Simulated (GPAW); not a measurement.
## CaF2 (Fm-3m): how ε∞ follows the gap

The empty bands of CaF2 (Fm-3m) are shifted up rigidly by Δ, and ε∞ is computed for each shift.

It takes space group Fm-3m (No. 225, cubic). Conventional cell: a = 5.462 Å, b = 5.462 Å, c = 5.462 Å, α = 90.00°, β = 90.00°, γ = 90.00°. Around Ca on site a lie 8 F at 2.37 Å. Around F on site c lie 4 Ca at 2.37 Å.

Method: GPAW 26.7.0, PBE, RPA, k-mesh 10×10×10, local fields up to 70 eV, Lorentzian half width 0.12 eV.

Launch of the response step: `OMP_NUM_THREADS=1 python df.py`. The series took 2.5 min in all, its band step included, on 1 thread of Arm Neoverse V1 (shared host).

```tsv
Δ (eV)	ε∞
0.00	?
0.25	2.139
0.50	2.120
0.75	2.102
1.00	2.084
1.50	2.051
2.00	2.019
3.00	1.963
```

With one effective transition at E₀ and fixed dipole strength, ε∞ − 1 = A/(E₀ + Δ), so 1/(ε∞ − 1) is linear in Δ.

Working, on the rows shown:

| x = Δ (eV) | y = 1/(ε∞ − 1) |
| --- | --- |
| 0.25 | 0.877963 |
| 0.5 | 0.892857 |
| 0.75 | 0.907441 |
| 1 | 0.922509 |
| 1.5 | 0.951475 |
| 2 | 0.981354 |
| 3 | 1.03842 |

Means: x̄ = 1.2857, ȳ = 0.93886. Σ(x − x̄)(y − ȳ) = 0.3245, Σ(x − x̄)² = 5.554. Slope = 0.3245 / 5.554 = 0.05842; intercept = ȳ − slope · x̄ = 0.86375. Turned back into ε∞, the line misses the rows shown by at most 0.00079.

Task: What does the fit predict for the withheld row, and how well does it do?

Result: At x = 0 the line gives y = 0.86375, that is 2.158. The run gave 2.160, so the extrapolation is off by 0.0023, 1.1 % of the range in the table.

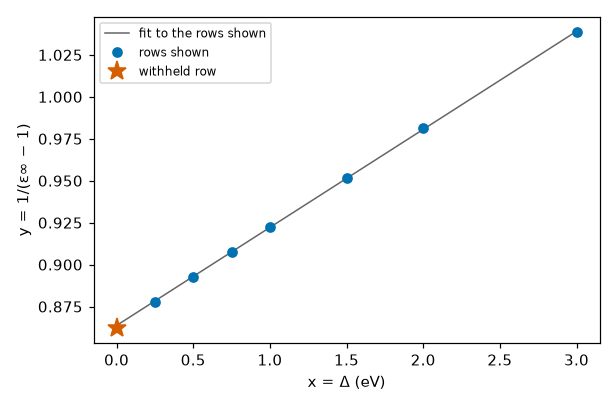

Refitted with all rows, the slope is 0.05869 and the intercept 0.86323. These give E₀ = intercept/slope = 14.7 eV, far above the least direct gap of 7.54 eV: most of the screening comes from transitions well over the edge. Over the first step ε∞ falls by 4 % per eV. Excitons are left out; PBE gaps are as a rule too small. The values come from a sum over the points of one k-mesh and carry its error, which grows as the direct gap shrinks. This version of GPAW has incomplete matrix elements in the optical limit, which can lower ε − 1 by up to a tenth where first-row anions or d states rule.

[Logs are printed without paths, hosts, clocks, repeated set-up lines and the standing remarks that a program may print on its own settings, such as how far it seeks lower states.]
